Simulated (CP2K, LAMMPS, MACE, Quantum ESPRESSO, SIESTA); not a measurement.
**Whose minimum is lowest? Relaxing glassy 83P2O5-17Al2O3 (mol %) (80 atoms) by several methods**

Aim: relax glassy 83P2O5-17Al2O3 (mol %) (80 atoms) with MACE MPA-0 medium, CP2K double zeta and SIESTA DZP, then solve each end with plane waves to see how good it is.

All numbers are calculated, not measured.

## 1. Set-up

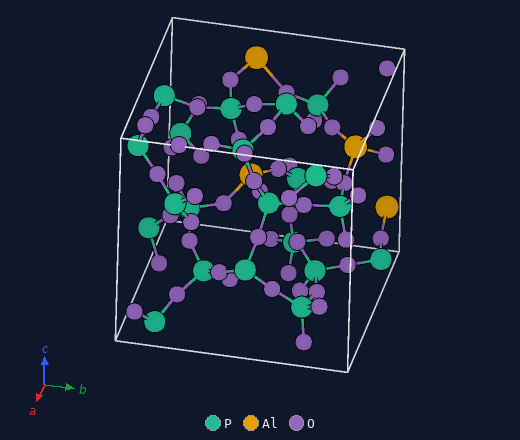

The cell (phosphorus teal, aluminium orange, oxygen purple). Bonds to atoms that aren't drawn are left out. Some periodic images of atoms are drawn too.

The cell holds 80 atoms (20 P, 4 Al and 56 O), with edges of 10.28, 10.28 and 10.28 Å. Recipe: 80 atoms (20 P, 4 Al, 56 O) placed at random at 2.43 g/cm³, melted at 4000 K for 10 ps at fixed volume with the Morse and Coulomb pair potential with partial charges (Pedone, Malavasi, Menziani, Cormack and Segre, J. Phys. Chem. B 110, 11780 (2006)). Quenched from 4000 K to 300 K at 6 K/ps and fixed volume, held 10 ps at zero pressure.

## 2. The judge

Quantum ESPRESSO 7.5: Kohn-Sham DFT, PBE, SSSP efficiency 1.3.0 pseudopotentials, plane waves. Its input for the start:

```
&control
  calculation = 'scf'
  pseudo_dir = './pseudo'
  outdir = './tmp'
  disk_io = 'none'
  tprnfor = .true.
  tstress = .true.
/
&system
  ibrav = 0
  nat = 80
  ntyp = 3
  ecutwfc = 60
  ecutrho = 480
  nosym = .true.
  occupations = 'smearing'
  smearing = 'fd'
  degauss = 0.003675
/
&electrons
  conv_thr = 4.0e-07
  electron_maxstep = 100
  mixing_beta = 0.4
  mixing_mode = 'plain'
  diagonalization = 'david'
/
ATOMIC_SPECIES
P 30.974 P.upf
Al 26.982 Al.upf
O 15.999 O.upf
CELL_PARAMETERS angstrom
10.27956 0.00000 0.00000
0.00000 10.27956 0.00000
0.00000 0.00000 10.27956
ATOMIC_POSITIONS crystal
P 0.46628 0.59538 0.94347
P 0.14172 0.07847 0.52489
P 0.49430 0.19631 0.38412
[... 75 atom lines left out ...]
O 0.83041 0.12549 0.74140
O 0.42792 0.20610 0.84422
K_POINTS gamma
```

Run time: 2.1 min. Hardware: 4 MPI ranks of Arm Neoverse V2, shared host; peak memory 3.3 GiB.

At the start it finds an r.m.s. force component of 1.7 eV/Å and a pressure of 2.9 GPa. The same input is run at the end of each relaxation.

## 3. The relaxations

The DFT methods use the judge's functional, PBE. 

```
           method                      basis or training data  geometry steps  reached its threshold  own energy change (meV/atom)  r.m.s. move (Å)  largest move (Å)
MACE MPA-0 medium          trained on PBE(+U) plane-wave data              81                    yes                        -125.8             0.47              1.16
 CP2K double zeta  DZVP-MOLOPT-SR, GTH-PBE potentials, 480 Ry              93                     no                        -155.1             0.39              1.15
       SIESTA DZP    DZP orbitals, shift 0.01 Ry, mesh 400 Ry              61                     no                        -156.2             0.29              0.74
```

## 4. The ends, solved with plane waves

```tsv
geometry	energy less the start's (meV/atom)	r.m.s. force (eV/Å)	longest force (eV/Å)	pressure (GPa)	Kohn-Sham gap (eV)
start	0.0	1.688	7.83	2.93	1.61
end of MACE MPA-0 medium	-133.4	0.140	0.46	-0.33	3.23
end of CP2K double zeta	-128.6	0.227	0.90	-2.08	3.19
end of SIESTA DZP	-111.3	0.321	1.21	-5.86	2.85
```

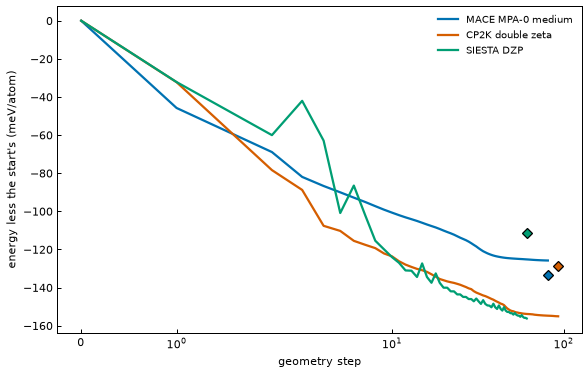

Each method's own energy along its relaxation; diamonds mark the plane-wave energy of its end.

## 5. Do they end in the same place?

Distances between the ends, with any common shift taken off:

```tsv
ends	r.m.s. (Å)	largest (Å)
MACE MPA-0 medium and CP2K double zeta	0.223	0.59
MACE MPA-0 medium and SIESTA DZP	0.342	0.64
CP2K double zeta and SIESTA DZP	0.228	0.55
```

Bonds, counted by one set of cutoffs taken from the start, with their mean length:

```tsv
geometry	O-P (under 2.08 Å)	Al-O (under 2.27 Å)
start	82 at 1.55 Å	17 at 1.82 Å
MACE MPA-0 medium	81 at 1.57 Å	17 at 1.81 Å
CP2K double zeta	81 at 1.58 Å	18 at 1.84 Å
SIESTA DZP	82 at 1.60 Å	18 at 1.86 Å
```

## 6. Outcome

By plane waves the end of MACE MPA-0 medium lies lowest, 133.4 meV/atom under the start; CP2K double zeta ends 4.8 meV/atom higher and SIESTA DZP ends 22.1 meV/atom higher. The plane-wave r.m.s. force is smallest after MACE MPA-0 medium (0.14 eV/Å) and largest after SIESTA DZP (0.32 eV/Å), against 1.7 eV/Å at the start. CP2K double zeta and SIESTA DZP stopped short of their threshold, so those ends aren't minima even at their own level.

Own against plane-wave energy change: MACE MPA-0 medium -125.8 against -133.4, CP2K double zeta -155.1 against -128.6 and SIESTA DZP -156.2 against -111.3 meV/atom. The ends of MACE MPA-0 medium and SIESTA DZP differ by up to 0.64 Å for one atom, so they aren't one minimum, and their energies differ by path as well as by method. Bonds formed and lost against the start: MACE MPA-0 medium 0 and 1, CP2K double zeta 1 and 1 and SIESTA DZP 1 and 0, of 99. The pressure at the ends spans -5.9 to -0.3 GPa, from 2.9 GPa at the start.

Caveats: Plane waves didn't relax the cell themselves, so each end could still go down at that level. The methods had unlike step limits and thresholds. The quench rate of 6 K/ps is many orders above laboratory rates, so the cell is likely richer in defects and strain than a real sample. The reference samples only Γ, in a cell whose shortest periodic width is 10 Å. The plane-wave runs aren't exact: their cutoffs and mesh weren't converged further here. SIESTA's automatically made basis is far from complete, and its potentials were converted by us (checked for H, C, O, Si, Ge and Ca alone). Where levels are smeared, the DFT runs use Fermi–Dirac occupations at 580 K (0.05 eV), and energies are free energies.

[Logs are printed without paths, hosts, clocks, repeated set-up lines and the standing remarks that a program may print on its own settings, such as how far it seeks lower states.]

[Hosts, paths, dates, database ids (printed as entryN), source tags and the programs' standing remarks are cut or masked in the printed files.]
